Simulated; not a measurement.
# Charge state +2 of Cu_i (void) in AlN (F-43m), part 2 of 2

Aim: the structure, spin and electronic states of Cu_i (void) in AlN (F-43m) with charge +2. The model is a cell of 54 host atoms with 1 Cu put in.

Plane-wave PAW DFT, r2SCAN; relaxation and single points of a defect supercell at fixed charge in a uniform background.

So far: The starting structure; Relaxing the atoms, r2SCAN.

## 2. Relaxing the atoms, r2SCAN (continued)

Level of this step: plane-wave PAW DFT, r2SCAN; relaxation of all atoms of a defect supercell at fixed charge in a uniform background; PAW set soft_1.

Relaxation path:

| step | energy less that of the first step (eV) | largest force component (eV/Å) |
| --- | --- | --- |
| 1 | 0.0000 | 6.6632 |
| 2 | -2.4622 | 3.7025 |
| 3 | -3.6852 | 0.3723 |
| 4 | -3.7007 | 0.1315 |
| 5 | -3.7027 | 0.0418 |
| 6 | -3.7030 | 0.0369 |
| 7 | -3.7031 | 0.0268 |
| 8 | -3.7032 | 0.0097 |

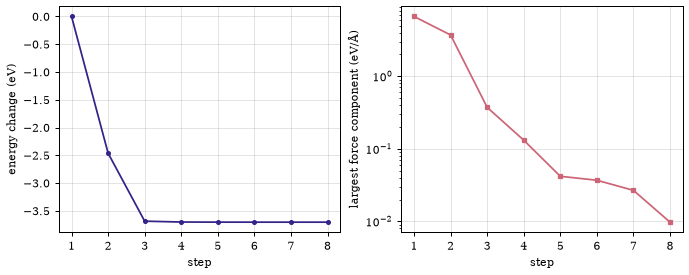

Energy and largest force along the relaxation.

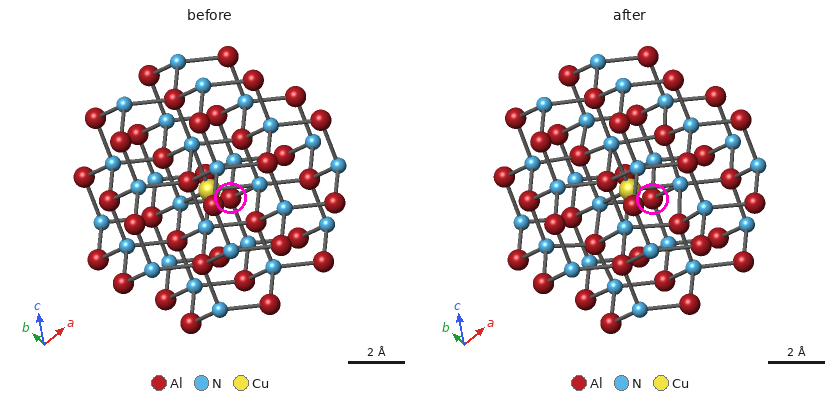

Before and after: the atoms that start within 5 Å of the centre. Al23, which moves most, is ringed if it is among them.

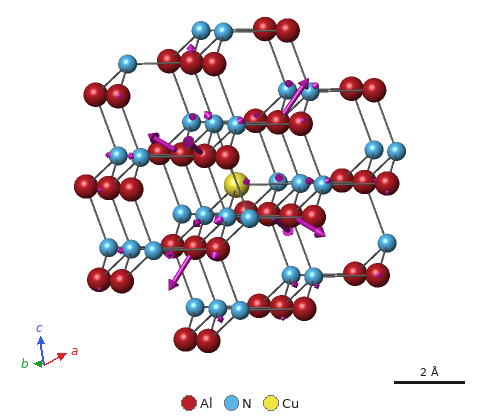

Displacements in the relaxation from the typed sites near the centre, exaggerated, the mean shift taken out; the longest in the cell stands for 0.17 Å.

The atoms that moved most (Å, from the sites as typed, ahead of the random displacement, the mean shift of all atoms taken out):

```
atom      dx      dy      dz  length
Al23  -0.001   0.004   0.172   0.172
Al31  -0.001   0.171   0.004   0.171
Al13  -0.008  -0.003  -0.159   0.159
 Al5  -0.008  -0.158  -0.003   0.158
Al35  -0.153  -0.005  -0.004   0.153
 Al1   0.151   0.004   0.004   0.151
Al53  -0.023   0.032   0.032   0.051
 N18   0.001  -0.032  -0.033   0.046
```

The largest force component ends at 0.0097 eV/Å, within the tolerance of 0.02 eV/Å. The energy fell by 3.70 eV, counted from the randomly displaced start.

Neighbours of Cu55 at the end:

```csv
atom,distance (Å)
N36,1.896
N6,1.928
N14,1.930
N18,1.951
Al35,2.335
Al31,2.336
Al23,2.336
Al1,2.338
Al5,2.362
Al13,2.364
```

## 3. Single point on the relaxed structure

The relaxed structure is kept and the sampling changed to a 2×2×2 shifted mesh. This run also reports how far each state near the gap is spread, and the spin density at the nuclei.

The sampling is now a 2×2×2 shifted mesh.

The input, qp2_M1.point/input.yaml:

```yaml
crystal:
  checkpoint: "../qp2_M1.relax.run"
  host: checkpoint
total_charge: 2
basis:
  ecutwfc: 500
  xc_grid: 2
hamiltonian:
  xc: r2scan
  pseudopotentials: { kind: paw, paw: { folder: soft_1 } }
kpoints:
  mp_grid: { grid: [2, 2, 2], shift: [0.5, 0.5, 0.5] }
magnetization:
  spin_polarized: true
  initial_magnetization: 1
  spin_locking: { lock_magnetization: hard }
scf:
  occupations: { method: fermi_dirac, width: 0.01 }
  max_iter: 80
output:
  forces: true
  eigenvalues: true
  charged_corrections:
    epsilon: 4.64
    static_epsilon: 8.51
    defect_position: [0.166667, 0.833333, 0.833333]
  eigenstates: { localisation: true }
  populations: true
  efg: {}
  band_densities: [{ bands: [v1, v1] }, { bands: [c1, c1] }]
  write_density: true
  write_potential: true
  volumetric_format: npy
  elf: true
checkpoint:
  read: "../qp2_M1.relax.run"
  write: "../qp2_M1.point.run"
  compress: false
  write_wavefunctions: false
  write_every: 100000
```

The run is started by

```console
> dft run input.yaml --threads 4 --pin off --max-ram 7536MiB --backend cpu --events-out ev --progress --plain --runs-dir out
```

Numbers of over 12 decimals in the logs are rounded to 6 here.

The log of the run:

```text
[...]
crystal.checkpoint: the structure is that of <dir>, a `relax` run, at its step 8: its result, under r2scan at a charge of 2 e; 55 atoms read, 0 with a starting moment; crystal.structure_sha256 for this input is
[...]
Crystal: 55 atoms, lattice volume = 563.102 Å³
Basis set: ecut = 500 eV, 14331 PW (Γ), exchange–correlation on 144×144×144 points (8 copies of the dense FFT grid, shifted against one another)
Bands: 172, of which v1, the nominal top of the filled ones, is band 117 counted from 1 (116 counted from 0)
Symmetry: 1 space group operations
[...]
k-points: 4 of 8 (time reversal used)
[...]
Stability of the state it starts from, as read at its close in the collinear treatment: not read, because the mixer in use, unlike msr1, does not test its closes by its own steps (another_mixer); its run was given moments
Starting moments: Σ|m| = 1 μB on 55 of 55 sites; this step starts from the density that it was given
[...]
SCF iter  11: F=-31711.400523 eV  HF=-31711.400523 eV  |F-HF|=3.20e-8  |Δ(HF+E_count)|=   5.98e-8  Δρ=2.00e-6 (↑1.89e-6 ↓2.00e-6)  dr2=3.55e-8  dr2_τ=3.43e-10  dr2_m=7.64e-10  M=1.000 μB ∫|m|=1.137 μB  ethr=4.29e-11  ⟨swp⟩=6.0  Hψ=6059  notcnv=0
SCF 1 converged in 11 iterations: F = -31711.400523 eV  dr2 = 3.55e-8
[...]
this state was not tested for a lower state beside it, because the mixer in use, unlike msr1, does not test its closes by its own steps (another_mixer; see scf.mixing.algorithm and scf.lower_state_search)
SCF converged after 11 iterations
Magnetization: 1.0000 μB (117.0000 up, 116.0000 down)
Absolute magnetization: 1.1385 μB (∫|ρ↑−ρ↓|, with the PAW one-centre terms)
[...]
Per-site moments (μB) at R_I (Å): [(-0.000143449, 0.755669), (0.00259179, 0.755669), (1.0566956739002538e-5, 0.776664), [... 52 left out ...]
Free energy (F): -31711.400523 eV
[...]
Internal energy: -31711.399553 eV  (E = F + TS)
E sigma→0 (E₀):  -31711.400038 eV
Entropy (-TS):   -0.000971 eV (-0.018 meV/atom)
Fermi energy:    7.382864 (↑ 9.300119, ↓ 7.382864) eV
[...]
--- Forces (eV/Å), atoms counted from 1 ---
  atom   1  Al     0.08346698    -0.02653602    -0.03267441
  atom   2  N     -0.04556124    -0.03167465    -0.03040084
  [... 2 atoms left out ...]
  atom   5  Al     0.12801020     0.04859419     0.00278435
  atom   6  N     -0.06698845     0.02878360     0.00918102
  [... 6 atoms left out ...]
  atom  13  Al     0.12514623     0.00830485     0.04491730
  atom  14  N     -0.06965871     0.00119255     0.05503139
  [... 3 atoms left out ...]
  atom  18  N     -0.19713047     0.03155464     0.04939063
  [... 12 atoms left out ...]
  atom  31  Al     0.08990985    -0.04170691    -0.00759408
  [... 3 atoms left out ...]
  atom  35  Al     0.08265462     0.04463661     0.03654862
  atom  36  N     -0.32602408     0.07920290     0.08594040
  [... 18 atoms left out ...]
  atom  55  Cu     0.12169089    -0.07694332    -0.08941738
  max |Σ_I F_I| component: 8.06e-3 eV/Å
--- PAW observables at the nuclei: V_zz in 10²¹ V/m², potentials from the cell's mean, atoms counted from 1 ---
  atom   1  Al V_zz =    -3.316043   η = 0.7496   by run symmetry: allowed
            electrostatic potential = -1230.934738 V   contact ρ = 10108.370643 e/Å³   contact ρ_s (e/Å³): all electrons -0.066490, valence -0.065475
  [... 6 lines on atoms farther from the defect left out ...]
  atom   5  Al V_zz =    -3.227463   η = 0.6855   by run symmetry: allowed
[...]
atom   6  N  V_zz =    +2.940221   η = 0.5049   by run symmetry: allowed
[...]
atom  13  Al V_zz =    -3.208927   η = 0.6828   by run symmetry: allowed
[...]
atom  14  N  V_zz =    +2.934161   η = 0.5069   by run symmetry: allowed
[...]
atom  18  N  V_zz =    +1.277611   η = 0.8834   by run symmetry: allowed
[...]
atom  31  Al V_zz =    -3.712851   η = 0.7636   by run symmetry: allowed
[...]
atom  35  Al V_zz =    -3.583104   η = 0.7436   by run symmetry: allowed
[...]
atom  36  N  V_zz =    +3.689227   η = 0.2517   by run symmetry: allowed
[...]
atom  55  Cu V_zz =    -5.833095   η = 0.4637   by run symmetry: allowed
[...]
--- Charged-cell corrections in eV (Makov–Payne, q = +2.000 e, ε = 4.640 of the electrons, 8.510 with the ions) ---
[...]
E_corr1          = +2.170906  (monopole, q²α_M/2εL)
  F Makov-Payne    = n/a  (the rows are of the electrons' constant alone; dft place-levels tells what screens the charge)
[...]
--- Band table (eV; the first three rows and the last of 8) ---
[...]
[... further k-points left out ...]
--- Löwdin populations: 55 sites ---
  site symbol       q [e]    m [muB]
     0     Al      1.9288    -0.0080
     1      N      6.0406     0.0039
  [... 2 atoms left out ...]
     4     Al      1.9237    -0.0080
     5      N      5.9740     0.1412
  [... 6 atoms left out ...]
    12     Al      1.9233    -0.0079
    13      N      5.9743     0.1408
  [... 3 atoms left out ...]
    17      N      5.9923     0.1004
  [... 12 atoms left out ...]
    30     Al      1.9260    -0.0066
  [... 3 atoms left out ...]
    34     Al      1.9313    -0.0083
    35      N      5.9622     0.1638
  [... 18 atoms left out ...]
    54     Cu     17.9007     0.2522
  spilling = 0.007735 (of n_electrons = 233.000000)
--- Band densities, each state counted as filled ---
  window                                       electrons  max residual (eV)  cut levels
  bands: [v1, v1]                    1.000000 + 1.000000             3.3e-4           0
  bands: [c1, c1]                    1.000000 + 1.000000             2.2e-4           0
```

It took 2.3 min on 4 threads of Arm Neoverse V1, shared host; peak memory 3.1 GiB; 8.9 min of CPU time.

Under r2SCAN at a 2×2×2 shifted mesh the largest force component on this structure is 0.33 eV/Å, so it isn't at rest in these settings.

From eigenstates.tsv, first k-point; energies on the run's zero. The participation number counts the atoms that a state is spread over, of 55; bands count from 0.

| spin | band | energy (eV) | occupation | participation | largest share on | share |
| --- | --- | --- | --- | --- | --- | --- |
| down | 109 | 6.730 | 1.00 | 28.5 | N54 | 0.05 |
| down | 110 | 6.908 | 1.00 | 22.3 | Cu55 | 0.11 |
| down | 111 | 6.936 | 1.00 | 21.5 | Cu55 | 0.11 |
| down | 112 | 6.986 | 1.00 | 18.9 | N44 | 0.11 |
| down | 113 | 6.995 | 1.00 | 20.4 | N28 | 0.11 |
| down | 114 | 7.109 | 1.00 | 6.9 | Cu55 | 0.32 |
| down | 115 | 7.413 | 0.05 | 8.6 | Cu55 | 0.26 |
| down | 116 | 7.553 | 0.00 | 7.7 | Cu55 | 0.29 |
| down | 117 | 12.118 | 0.00 | 45.7 | Cu55 | 0.05 |
| down | 118 | 12.200 | 0.00 | 50.6 | Cu55 | 0.03 |
| down | 119 | 12.208 | 0.00 | 50.4 | Al35 | 0.03 |
| up | 111 | 6.838 | 1.00 | 25.6 | Cu55 | 0.08 |
| up | 112 | 6.926 | 1.00 | 20.2 | N28 | 0.12 |
| up | 113 | 6.941 | 1.00 | 19.8 | N40 | 0.11 |
| up | 114 | 6.987 | 1.00 | 7.9 | Cu55 | 0.28 |
| up | 115 | 7.146 | 1.00 | 21.4 | Cu55 | 0.12 |
| up | 116 | 7.171 | 1.00 | 16.8 | Cu55 | 0.16 |
| up | 117 | 12.087 | 0.00 | 44.0 | Cu55 | 0.05 |
| up | 118 | 12.188 | 0.00 | 50.6 | Cu55 | 0.03 |
| up | 119 | 12.189 | 0.00 | 50.4 | Al23 | 0.03 |
| up | 120 | 12.253 | 0.00 | 50.4 | Al17 | 0.03 |
| up | 121 | 12.953 | 0.00 | 49.4 | Al31 | 0.03 |

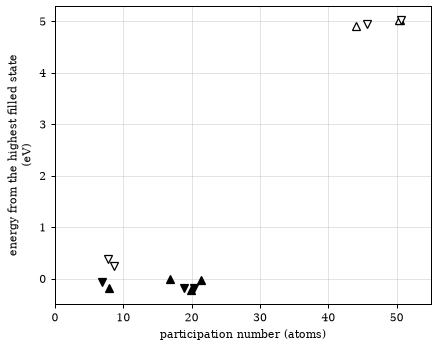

States next to the filling edge at the first k-point: energy against spread. Filled marks are occupied, open marks empty; triangles up and down are the spins.

Valence electrons by atom (Löwdin), nearest atoms first, with the excess over far atoms of the same element, which can also hold differences between inequivalent host sites (the log counts sites from 0):

```
atom  distance from the centre (Å)  electrons  excess
Cu55                          0.03     17.901       -
 N36                          1.92      5.962  -0.064
 N14                          1.93      5.974  -0.052
 N18                          1.93      5.992  -0.034
  N6                          1.93      5.974  -0.052
Al35                          2.33      1.931   0.067
 Al1                          2.34      1.929   0.064
Al13                          2.34      1.923   0.059
```

The largest moments in the atoms' spheres: Cu55 0.29, N36 0.11, N6 0.10, N14 0.10, N18 0.07, N48 0.04 μB.

Isotropic hyperfine couplings from the contact spin densities (Fermi contact term with core polarisation, no dipolar part), the largest:

| atom | isotope | distance from the centre (Å) | contact spin density (e/Å³) | A (MHz) |
| --- | --- | --- | --- | --- |
| Cu55 | 63Cu | 0.03 | -0.661 | -116.2 |
| Al23 | 27Al | 2.36 | -0.0728 | -12.6 |
| Al31 | 27Al | 2.35 | -0.0727 | -12.6 |
| Al1 | 27Al | 2.34 | -0.0665 | -11.5 |
| Al35 | 27Al | 2.33 | -0.0651 | -11.2 |
| Al53 | 27Al | 3.83 | -0.0568 | -9.8 |
| Al5 | 27Al | 2.35 | -0.0526 | -9.1 |
| Al13 | 27Al | 2.34 | -0.0524 | -9.0 |
| Al15 | 27Al | 3.82 | -0.0520 | -9.0 |
| Al11 | 27Al | 3.83 | -0.0520 | -9.0 |

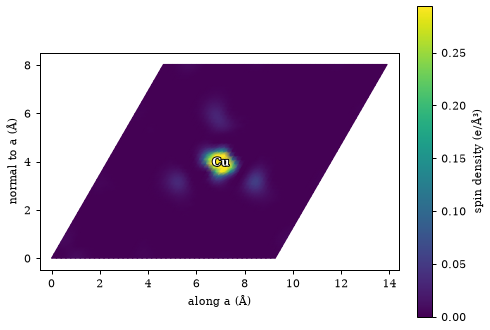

Spin density in the ac plane at fractional y = 0.833, through the centre, with atoms of Cu within 0.45 Å of it.

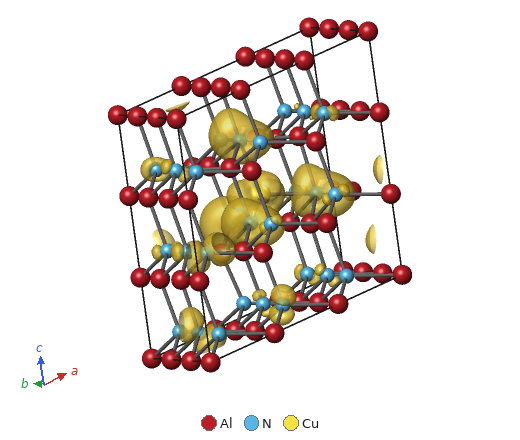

Surface of spin density = 0.01 e/Å³, which holds about 70 % of the integral of its size. Bonds to atoms that aren't drawn are left out.

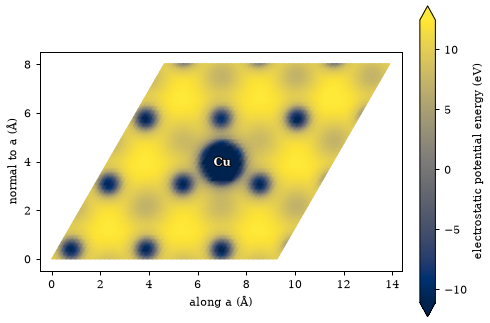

Electrostatic potential energy in the ac plane at fractional y = 0.833, through the centre, with atoms of Cu within 0.45 Å of it. With pseudopotentials it is smooth inside the atoms' cores, unlike the true potential.

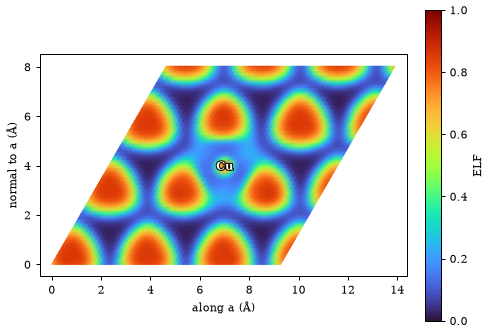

ELF in the ac plane at fractional y = 0.833, through the centre, with atoms of Cu within 0.45 Å of it. It is the smooth field of the valence electrons, not physical close to the nuclei.

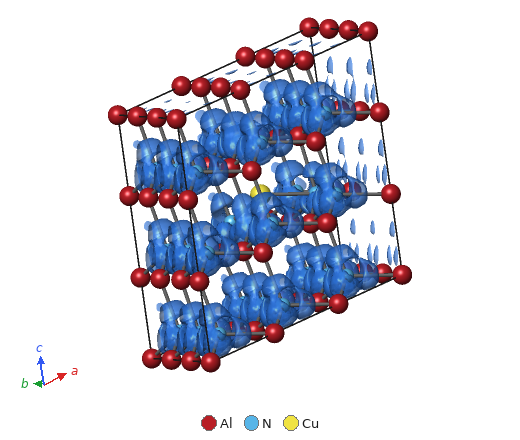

Surface of ELF = 0.82. Bonds to atoms that aren't drawn are left out.

From the caveats of place-levels on the r2SCAN run of this state at a 2×2×2 shifted mesh, each cut to its opening words:

- charge +2 (1 μB): a band-filling correction moves a carrier to the host's band edge, which changes its energy by -0.408 eV
- charge +2 (1 μB): its alignment with the host at atomic sites is doubtful: the mean over the far sites moves by -0.1028 eV from their farther parts to their nearer, more than [...]
- charge +2 (1 μB): flagged: stability check not made

## 4. What came out

| Item | Value |
| --- | --- |
| charge | +2 |
| total moment | 1.00 μB, locked in the input |
| energy gained in the first finished relaxation of this state as set up | 3.70 eV, from the start as set up |
| largest displacement from the places given at the start | 0.17 Å |
| neighbours of Cu55 | N 1.90, N 1.93, N 1.93, N 1.95, Al 2.34, Al 2.34, Al 2.34, Al 2.34, Al 2.36, Al 2.36 Å |
| states at the filling edge | highest filled above lowest empty |
| largest moment in an atom's sphere | 0.29 μB on Cu55 |

What this shows: At charge +2 the cell relaxes by 3.70 eV from its start (a figure that depends in part on that start) in its first finished relaxation; after the last one (r2SCAN) atoms stand up to 0.17 Å from the places given at the start. place-levels (r2SCAN) holds charge +2 at 1 μB, and puts (+2/+1) at 0.00 eV (with band filling) above the valence top, with a gap of 3.92 eV. The energy fell by 3.703 eV from the randomly displaced start; against the sites as typed, Al23 ends farthest off, by 0.17 Å, once the mean shift is taken out. Against a neutral run at the same places, place-levels reads the difference in charge as narrow (0.73 Å where it is widest against the cell, wide from 1.31 Å); the carrier so read can be that of either run. Under r2SCAN at a 2×2×2 shifted mesh, the highest filled level lies above the lowest empty one, over k-points or spin channels, under a smearing of 0.01 eV. Under r2SCAN at a 2×2×2 shifted mesh, the place-levels run that reads this state adds a band-filling term of -0.41 eV, which it does where it finds carriers beyond a band edge of the host. Keep in mind: r2SCAN makes the gap too small and tends to spread out bound carriers; force components of up to 0.33 eV/Å remain in a run at the final settings.

[Logs are printed without paths, hosts, clocks, repeated set-up lines and the standing remarks that a program may print on its own settings, such as how far it seeks lower states.]

[Hosts, paths, dates, database ids (printed as entryN), source tags and the programs' standing remarks are cut or masked in the printed files.]

[A defect's name tells the site on which it was built; relaxed atoms can leave that site.]

[For some hosts the program warned that the k-mesh of the response run may be too coarse for force constants and the static dielectric constant; such warnings are not shown here.]
